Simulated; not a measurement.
# Charge state −2 of N_i (9-fold void) in Be3N2 (P6_3/mmc), part 2 of 2

Aim: the structure, spin and electronic states of N_i (9-fold void) in Be3N2 (P6_3/mmc) with charge −2. The model is a cell of 120 host atoms with 1 N put in.

Plane-wave PAW DFT, PBEsol; relaxation and single points of a defect supercell at fixed charge in a uniform background.

So far: The structure; Geometry, PBEsol.

**2. Geometry, PBEsol (continued)**

Level of this step: plane-wave PAW DFT, PBEsol; relaxation of all atoms of a defect supercell at fixed charge in a uniform background.

The steps of the relaxation:

| step | energy less that of the first step (eV) | largest force component (eV/Å) |
| --- | --- | --- |
| 1 | 0.0000 | 6.0226 |
| 2 | -5.4123 | 4.8771 |
| 3 | -8.8112 | 1.8169 |
| 4 | -9.7225 | 0.4918 |
| 5 | -10.0826 | 1.1437 |
| 6 | -10.4127 | 1.7050 |
| 7 | -10.7429 | 1.0901 |
| 8 | -11.5425 | 0.5925 |
| 9 | -11.7064 | 0.3147 |
| 10 | -11.7175 | 0.1641 |
| 11 | -11.7315 | 0.1191 |
| 12 | -11.7364 | 0.0534 |
| 13 | -11.7380 | 0.0366 |
| 14 | -11.7383 | 0.0099 |

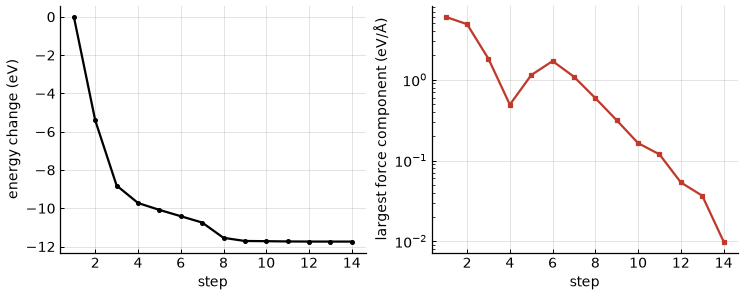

Energy and largest force along the relaxation.

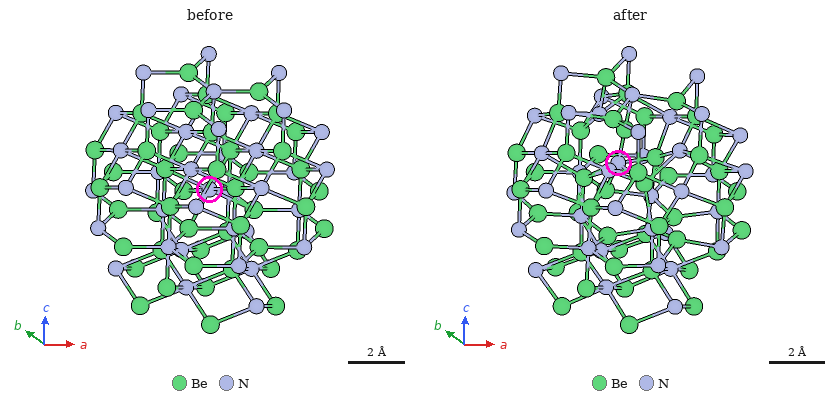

Before and after: the atoms that start within 5 Å of the centre. N121, which moves most, is ringed if it is among them.

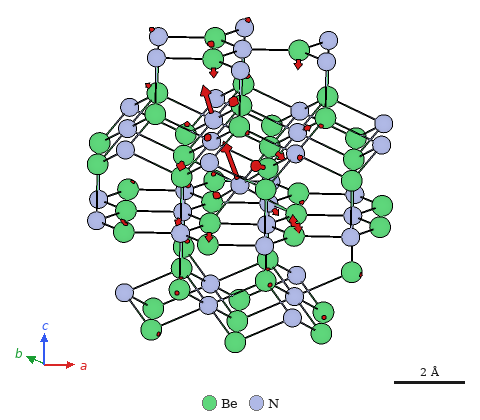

Displacements in the relaxation from the typed sites near the centre, exaggerated, the mean shift taken out; the longest in the cell stands for 1.10 Å.

The atoms that moved most (Å, from the sites as typed, ahead of the random displacement, the mean shift of all atoms taken out):

| atom | dx | dy | dz | length |
| --- | --- | --- | --- | --- |
| N121 | -0.652 | 0.377 | 0.795 | 1.095 |
| N79 | -0.393 | 0.222 | 0.618 | 0.765 |
| Be97 | -0.562 | 0.327 | -0.072 | 0.654 |
| Be91 | -0.337 | 0.171 | 0.025 | 0.379 |
| Be106 | -0.044 | 0.026 | 0.314 | 0.318 |
| Be68 | 0.234 | 0.046 | -0.173 | 0.295 |
| Be39 | 0.072 | -0.222 | -0.179 | 0.294 |
| Be104 | -0.006 | -0.016 | -0.277 | 0.277 |

The largest force component ends at 0.0099 eV/Å, within the tolerance of 0.02 eV/Å. The energy fell by 11.74 eV, counted from the randomly displaced start.

Neighbours of N121 at the end:

| atom | distance (Å) |
| --- | --- |
| Be68 | 1.585 |
| Be39 | 1.585 |
| Be91 | 1.629 |
| Be76 | 1.635 |
| Be97 | 1.741 |
| N79 | 1.948 |
| N89 | 2.368 |
| N60 | 2.369 |

**3. Single point**

Defect states can disperse in a cell of this size, so the energy is taken again at a 2×2×2 shifted mesh, on the relaxed structure. This run also reports how far each state near the gap is spread, and the spin density at the nuclei.

The sampling is now a 2×2×2 shifted mesh.

qm2_M1.point/input.yaml reads:

```yaml
crystal:
  checkpoint: "../qm2_M1.relax.run"
  host: checkpoint
total_charge: -2
basis:
  ecutwfc: 420
  xc_grid: 2
hamiltonian:
  xc: pbesol
kpoints:
  mp_grid: { grid: [2, 2, 2], shift: [0.5, 0.5, 0.5] }
magnetization:
  spin_polarized: true
  initial_magnetization: 1
  spin_locking: { lock_magnetization: hard }
scf:
  occupations: { method: fermi_dirac, width: 0.01 }
  max_iter: 100
output:
  forces: true
  eigenvalues: true
  charged_corrections:
    epsilon: [4.54, 4.54, 5.47]
    static_epsilon: [11.71, 11.71, 32.82]
    defect_position: [0.5, 0.833333, 0.835757]
  eigenstates: { localisation: true }
  populations: true
  efg: {}
checkpoint:
  read: "../qm2_M1.relax.run"
  write: "../qm2_M1.point.run"
  compress: false
  write_wavefunctions: false
  write_every: 100000
```

Command:

```
$ dft run input.yaml --threads 4 --pin off --max-ram 7536MiB --backend cpu --events-out ev --progress --plain --runs-dir out
```

Numbers of over 12 decimals in the logs are rounded to 6 here.

The program printed:

```text
[...]
crystal.checkpoint: the structure is that of <dir>, a `relax` run, at its step 14: its result, under pbesol at a charge of -2 e; 121 atoms read, 0 with a starting moment; crystal.structure_sha256 for this input is
[...]
Crystal: 121 atoms, lattice volume = 812.349 Å³
Basis set: ecut = 420 eV, 15933 PW (Γ), exchange–correlation on 144×144×144 points (8 copies of the dense FFT grid, shifted against one another)
Bands: 317, of which v1, the nominal top of the filled ones, is band 196 counted from 1 (195 counted from 0)
Symmetry: 1 space group operations
[...]
k-points: 4 of 8 (time reversal used)
[...]
Stability of the state it starts from, as read at its close in the collinear treatment: not read negative (Ritz values of 1 − χ₀K, real part plus size of imaginary part, from 1.1 to 1.6, by its mixing steps under no symmetry); [...]
Starting moments: Σ|m| = 1 μB on 121 of 121 sites; this step starts from the density that it was given
[...]
iter 1 solved again at ethr=1.73e-7 eV; its pass at ethr=3.10e-3 eV (dr2=6.75e-4 eV) is discarded
[...]
SCF iter   5: F=-25159.957336 eV  HF=-25159.957336 eV  |F-HF|=2.94e-8  |Δ(HF+E_count)|=   1.55e-8  Δρ=1.20e-6 (↑1.20e-6 ↓1.20e-6)  dr2=4.02e-8  dr2_m=5.58e-10  M=1.000 μB ∫|m|=1.068 μB  ethr=2.56e-11  ⟨swp⟩=20.0  Hψ=12862  notcnv=0
SCF 1 converged in 5 iterations: F = -25159.957336 eV  dr2 = 4.02e-8
[...]
SCF converged after 5 iterations
Magnetization: 1.0000 μB (196.0000 up, 195.0000 down)
Absolute magnetization: 1.0698 μB (∫|ρ↑−ρ↓|, with the PAW one-centre terms)
[...]
Per-site moments (μB) at R_I (Å): [(4.567916127464283e-5, 0.689091), (-4.094076651538445e-5, 0.695934), (0.00083882, 0.661662), [... 118 left out ...]
Free energy (F): -25159.957336 eV
[...]
Internal energy: -25159.957336 eV  (E = F + TS)
E sigma→0 (E₀):  -25159.957336 eV
Fermi energy:    10.377906 (↑ 10.914357, ↓ 9.519240) eV
[...]
--- Forces (eV/Å), atoms counted from 1 ---
  atom   1  Be    -0.00407956     0.01224878     0.01139800
  atom   2  Be    -0.00495839     0.00538892     0.00437427
  [... 36 atoms left out ...]
  atom  39  Be    -0.00551576     0.00880782     0.00633656
  [... 8 atoms left out ...]
  atom  48  Be    -0.00148666    -0.00549804    -0.00641301
  [... 11 atoms left out ...]
  atom  60  N      0.00002573     0.00130390    -0.00242607
  [... 7 atoms left out ...]
  atom  68  Be    -0.01188988    -0.01513150    -0.00576105
  [... 7 atoms left out ...]
  atom  76  Be    -0.00008265    -0.00148835    -0.01005020
  [... 12 atoms left out ...]
  atom  89  N     -0.00003438     0.00600769    -0.00390321
  [... 7 atoms left out ...]
  atom  97  Be     0.00803113     0.00680629    -0.01314182
  [... 9 atoms left out ...]
  atom 107  Be     0.00008957    -0.00055100    -0.00289406
  [... 10 atoms left out ...]
  atom 118  N      0.00025578     0.00270966    -0.00078481
  [... 2 atoms left out ...]
  atom 121  N      0.00770914    -0.00726460     0.00500196
  max |Σ_I F_I| component: 4.45e-5 eV/Å
--- PAW observables at the nuclei: V_zz in 10²¹ V/m², potentials from the cell's mean, atoms counted from 1 ---
  [... 76 lines on atoms farther from the defect left out ...]
  atom  39  Be V_zz =    +0.534457   η = 0.5510   by run symmetry: allowed
            electrostatic potential = -244.567432 V   contact ρ = 235.814993 e/Å³   contact ρ_s (e/Å³): all electrons -0.002006, valence -0.001339
  [... 16 lines on atoms farther from the defect left out ...]
  atom  48  Be V_zz =    +1.135387   η = 0.0748   by run symmetry: allowed
[...]
atom  60  N  V_zz =    +1.924197   η = 0.7807   by run symmetry: allowed
[...]
atom  68  Be V_zz =    +0.515860   η = 0.5683   by run symmetry: allowed
[...]
atom  76  Be V_zz =    +0.265656   η = 0.2867   by run symmetry: allowed
[...]
atom  89  N  V_zz =    +1.951886   η = 0.7669   by run symmetry: allowed
[...]
atom  97  Be V_zz =    -0.221070   η = 0.7538   by run symmetry: allowed
[...]
atom 107  Be V_zz =    +1.138601   η = 0.0756   by run symmetry: allowed
[...]
atom 118  N  V_zz =    +2.383780   η = 0.2774   by run symmetry: allowed
[...]
atom 121  N  V_zz =    +5.494385   η = 0.1830   by run symmetry: allowed
[...]
F Makov-Payne    = n/a  (the rows are of the electrons' constant alone; dft place-levels tells what screens the charge)
[...]
--- Band table (eV; the first three rows and the last of 8) ---
[...]
[... further k-points left out ...]
--- Löwdin populations: 121 sites ---
  site symbol       q [e]    m [muB]
     0     Be      0.5227    -0.0000
     1     Be      0.5188    -0.0000
  [... 36 atoms left out ...]
    38     Be      0.5008    -0.0009
  [... 8 atoms left out ...]
    47     Be      0.5261    -0.0001
  [... 11 atoms left out ...]
    59      N      6.8829     0.0137
  [... 7 atoms left out ...]
    67     Be      0.5007    -0.0008
  [... 7 atoms left out ...]
    75     Be      0.4932    -0.0004
  [... 12 atoms left out ...]
    88      N      6.8823     0.0138
  [... 7 atoms left out ...]
    96     Be      0.5077     0.0033
  [... 9 atoms left out ...]
   106     Be      0.5261    -0.0001
  [... 10 atoms left out ...]
   117      N      6.8360     0.0123
  [... 2 atoms left out ...]
   120      N      6.7080     0.3860
  spilling = 0.049083 (of n_electrons = 391.000000)
```

Elapsed: 2.1 min, on 4 threads of Intel Xeon Platinum 8488C (Sapphire Rapids), shared host; peak memory 5.3 GiB.

In the SCF lines HF is the Harris–Foulkes energy and dr2 the Hartree energy of the density residual, in eV; the loop may stop once dr2 is under the threshold and the program's other checks hold. Hψ counts applications of the Hamiltonian.

Under PBEsol at a 2×2×2 shifted mesh the largest force component on this structure is 0.03 eV/Å.

States next to the filling edge at the first k-point, on the run's own zero (eigenstates.tsv). The participation number counts the atoms that a state is spread over, of 121; bands count from 0.

| spin | band | energy (eV) | occupation | participation | largest share on | share |
| --- | --- | --- | --- | --- | --- | --- |
| down | 189 | 7.470 | 1.00 | 54.4 | N30 | 0.05 |
| down | 190 | 7.549 | 1.00 | 50.6 | N89 | 0.05 |
| down | 191 | 7.633 | 1.00 | 40.2 | N86 | 0.09 |
| down | 192 | 7.831 | 1.00 | 59.6 | N27 | 0.05 |
| down | 193 | 8.143 | 1.00 | 14.2 | N121 | 0.19 |
| down | 194 | 8.228 | 1.00 | 13.3 | N121 | 0.22 |
| down | 195 | 10.819 | 0.00 | 5.6 | N79 | 0.31 |
| down | 196 | 12.294 | 0.00 | 93.2 | Be64 | 0.02 |
| down | 197 | 12.431 | 0.00 | 88.3 | Be46 | 0.03 |
| down | 198 | 12.493 | 0.00 | 84.1 | Be78 | 0.03 |
| down | 199 | 12.943 | 0.00 | 73.5 | Be74 | 0.03 |
| up | 190 | 7.526 | 1.00 | 49.8 | N89 | 0.05 |
| up | 191 | 7.601 | 1.00 | 43.2 | N86 | 0.08 |
| up | 192 | 7.809 | 1.00 | 59.9 | N27 | 0.05 |
| up | 193 | 8.046 | 1.00 | 15.6 | N121 | 0.17 |
| up | 194 | 8.104 | 1.00 | 14.3 | N121 | 0.20 |
| up | 195 | 9.939 | 1.00 | 5.1 | N79 | 0.32 |
| up | 196 | 12.290 | 0.00 | 93.0 | Be64 | 0.02 |
| up | 197 | 12.422 | 0.00 | 91.6 | Be46 | 0.03 |
| up | 198 | 12.483 | 0.00 | 85.6 | Be78 | 0.02 |
| up | 199 | 12.938 | 0.00 | 73.2 | Be74 | 0.03 |
| up | 200 | 13.004 | 0.00 | 74.2 | Be108 | 0.03 |

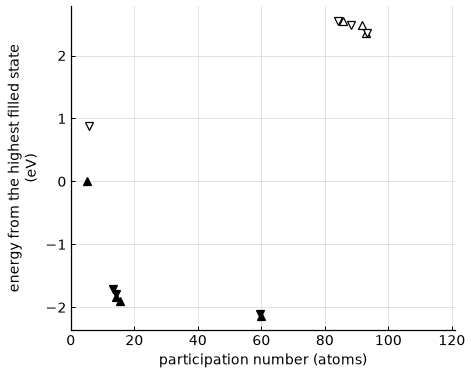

States next to the filling edge at the first k-point: energy against spread. Filled marks are occupied, open marks empty; triangles up and down are the spins.

Under PBEsol at the first k-point of a 2×2×2 shifted mesh, the highest filled state is spin up, spread over 5 of 121 atoms, and the lowest empty one, 0.88 eV above it, is spin down, spread over 6 of 121 atoms.

Löwdin populations of the atoms near the centre, and their excess over far atoms of the same element, which can also hold differences between inequivalent host sites (the log counts sites from 0):

| atom | distance from the centre (Å) | electrons | excess |
| --- | --- | --- | --- |
| N121 | 1.09 | 6.708 | -0.123 |
| Be97 | 1.25 | 0.508 | -0.013 |
| Be76 | 1.62 | 0.493 | -0.028 |
| N118 | 1.82 | 6.836 | 0.005 |
| Be68 | 1.82 | 0.501 | -0.020 |
| Be39 | 1.82 | 0.501 | -0.020 |
| N89 | 1.99 | 6.882 | 0.051 |
| N60 | 2.00 | 6.883 | 0.051 |

The largest moments in the atoms' spheres: N79 0.28, N121 0.24, Be97 0.02, N27 0.01, N86 0.01, N89 0.01 μB.

Contact couplings A = (2/3) μ0 ge μB gN μN ρs / (2S h), for each element's most abundant magnetic isotope:

| atom | isotope | distance from the centre (Å) | contact spin density (e/Å³) | A (MHz) |
| --- | --- | --- | --- | --- |
| N121 | 14N | 1.09 | 0.989 | 47.4 |
| N79 | 14N | 3.04 | 0.965 | 46.2 |
| Be97 | 9Be | 1.25 | 0.0855 | -8.0 |
| N27 | 14N | 5.04 | 0.0987 | 4.7 |
| N86 | 14N | 5.04 | 0.0961 | 4.6 |
| N118 | 14N | 1.82 | 0.0596 | 2.9 |
| N60 | 14N | 2.00 | 0.0590 | 2.8 |
| N89 | 14N | 1.99 | 0.0588 | 2.8 |
| Be91 | 9Be | 2.40 | -0.0285 | 2.7 |
| Be67 | 9Be | 3.39 | 0.0195 | -1.8 |

From the caveats of place-levels on the PBEsol run of this state at a 2×2×2 shifted mesh, each cut to its opening words:

- charge −2 (1 μB): it parts from the run at its places by a charge that spreads by about 2.2 Å along one vector (1.7 Å or more is wide), by its potential at epsilon [4.54, 4.54, [...]
- charge −2 (1 μB): the far atoms show a dipole or second moment of the defect's charge, for which the correction takes or leaves out 0.824 eV: further moments aren't read, and [...]
- charge −2 (1 μB): its displacements don't fall off away from the defect: farther atoms stand 0.049 Å off the host's places
- charge −2 (1 μB): flagged: stability check not made

**4. Summary of results**

```yaml
charge: −2
total_moment: 1.00 μB, locked in the input
energy_gained_in_the_first_finished_relaxation_of_this_state_as_set_up: 11.74 eV, from the start as set up
largest_displacement_from_the_places_given_at_the_start: 1.10 Å
neighbours_of_n121: Be 1.58, Be 1.59, Be 1.63, Be 1.64, Be 1.74, N 1.95 Å
highest_filled_state_at_the_first_k_point: spin up, spread over 5 of 121 atoms
lowest_empty_state_at_the_first_k_point: 0.88 eV above it, spin down, spread over 6 of 121 atoms
largest_moment_in_an_atom_s_sphere: 0.28 μB on N79
largest_contact_hyperfine_coupling: 47 MHz (14N, N121)
```

What this shows: At charge −2 the cell relaxes by 11.74 eV from its start (a figure that depends in part on that start) in its first finished relaxation; after the last one (PBEsol) atoms stand up to 1.10 Å from the places given at the start; at the first k-point the highest filled state is spread over 5 of 121 atoms and the lowest empty one lies 0.88 eV above it. place-levels (PBEsol) holds charge −2 at 1 μB, and puts (−1/−2) at 2.57 eV (no change of the lowest state) and (−2/−3) at 2.55 eV (no change of the lowest state) above the valence top, with a gap of 3.25 eV. The energy fell by 11.738 eV from the randomly displaced start; against the sites as typed, N121 ends farthest off, by 1.10 Å, once the mean shift is taken out. N121 ends 1.09 Å from where it was put, so the defect's name tells the start alone. Against a neutral run at the same places, place-levels reads the difference in charge as wide (2.22 Å where it is widest against the cell, wide from 1.68 Å); the carrier so read can be that of either run. Limits: PBEsol makes the gap too small and tends to spread out bound carriers.

[Logs are printed without paths, hosts, clocks, repeated set-up lines and the standing remarks that a program may print on its own settings, such as how far it seeks lower states.]

[Hosts, paths, dates, database ids (printed as entryN), source tags and the programs' standing remarks are cut or masked in the printed files.]

[A defect's name tells the site on which it was built; relaxed atoms can leave that site.]

[For some hosts the program warned that the k-mesh of the response run may be too coarse for force constants and the static dielectric constant; such warnings are not shown here.]
